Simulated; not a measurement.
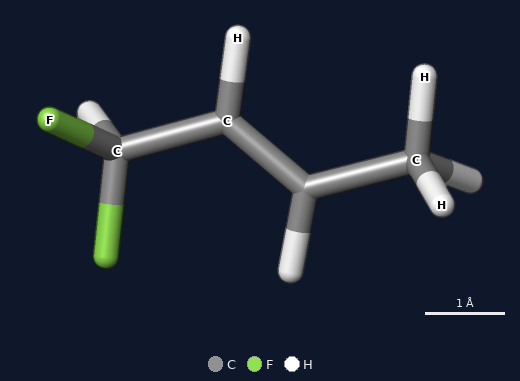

*The structure (stick view, seen at a tilt).*

Bond lengths as drawn: C–C 1.32 to 1.49 Å, C–F 1.36 to 1.37 Å and C–H 1.09 to 1.10 Å.

## Single-point calculation, with input and output: C$_{4}$H$_{6}$F$_{2}$

- system: C$_{4}$H$_{6}$F$_{2}$, multiplicity 7
- method: UKS revPBE-d3bj/6-31++G**

Some settings of this run were made unusual or wrong on purpose. The geometry comes from this level: PBE0-D4/def2-TZVP.

**Output**
```
Functional definition: revPBE
  name "revPBE"
  cite "Zhang & Yang, Phys. Rev. Lett. 80, 890 (1998) doi:10.1103/PhysRevLett.80.890"
  cite "Perdew, Burke & Ernzerhof, Phys. Rev. Lett. 77, 3865 (1996) doi:10.1103/PhysRevLett.77.3865"
  parameter kappa = 1.245
  parameter beta = 0.06672455060314922
  exchange = pbe_x(kappa = kappa, mu = beta*pi^2/3)
  correlation = pbe_c(beta = beta)
3294 factors; integrals over basis functions are off by at most 3.6e-9 eV
mean field evaluation 1: about -9587.8109 eV, gradient 9.9e1 eV
mean field evaluation 2: about -8701.1472 eV, gradient 2.8e2 eV
mean field evaluation 4: about -9517.4697 eV, gradient 1.3e2 eV
mean field evaluation 8: about -9652.5853 eV, gradient 1.8e1 eV
mean field evaluation 16: about -9654.9041 eV, gradient 1.2e-1 eV
mean field evaluation 32: about -9654.9042 eV, gradient 1.2e-6 eV
mean field evaluation 64: about -9654.8444 eV, gradient 3.4e-1 eV
mean field evaluation 96: about -9654.3079 eV, gradient 2.4e0 eV
mean field -9654.90420430 eV, -354.8111851789 hartree, gradient 5.0e-8 eV, S^2 12.005474; 10 other end points of the search recorded, 0 dependent functions left out
reference -9654.90420934 eV, -354.8111853640 hartree; 27, 21 occupied and 123, 129 virtual orbitals, 3294 factors
Total energy: -9655.46175122 eV, -354.8316746504 hartree
```

This output came from the following input.

**Input**
```yaml
crystal:
  periodic: [false, false, false]
  atoms:
    - {symbol: C, position_ang: [-1.398792, -0.429646, -1.296559]}
    - {symbol: C, position_ang: [-0.309313, 0.231648, -0.530703]}
    - {symbol: C, position_ang: [0.320900, -0.305080, 0.503813]}
    - {symbol: C, position_ang: [1.409822, 0.371583, 1.258174]}
    - {symbol: F, position_ang: [1.095019, 0.419278, 2.585662]}
    - {symbol: F, position_ang: [1.595624, 1.649020, 0.842875]}
    - {symbol: H, position_ang: [-1.128641, -0.524187, -2.352800]}
    - {symbol: H, position_ang: [-2.313014, 0.170707, -1.261747]}
    - {symbol: H, position_ang: [-1.624095, -1.423552, -0.906893]}
    - {symbol: H, position_ang: [-0.018828, 1.229195, -0.850017]}
    - {symbol: H, position_ang: [0.073875, -1.300516, 0.862753]}
    - {symbol: H, position_ang: [2.374644, -0.143651, 1.179440]}
basis:
  gaussian: {orbitals: "6-31++G**"}
magnetization: {spin_polarized: true, initial_magnetization: 6}
hamiltonian: {xc: {name: revPBE}, dispersion: d3bj}
accuracy: high
```

Run as:
```bash
dft run in.yaml --threads 4 --pin off --events-out ev --progress --plain --max-ram 10444MiB
```

**Outcome**

- outcome: converged
- total energy: −9655.4618 eV
- mean-field energy: −9654.9042 eV
- dispersion energy: −0.5575 eV
- ⟨S²⟩: 12.005
- SCF solution under orbital rotations: stable
- hardware: 4 threads of Arm Neoverse V1, 23 GiB of memory available, shared host
- wall time: 18 s (CPU time 67 s)
- peak memory: 0.77 GiB

**Diagnosis**

The input was spoiled on purpose: spin. The program still converged, but the numbers can't be taken as results for the intended system.
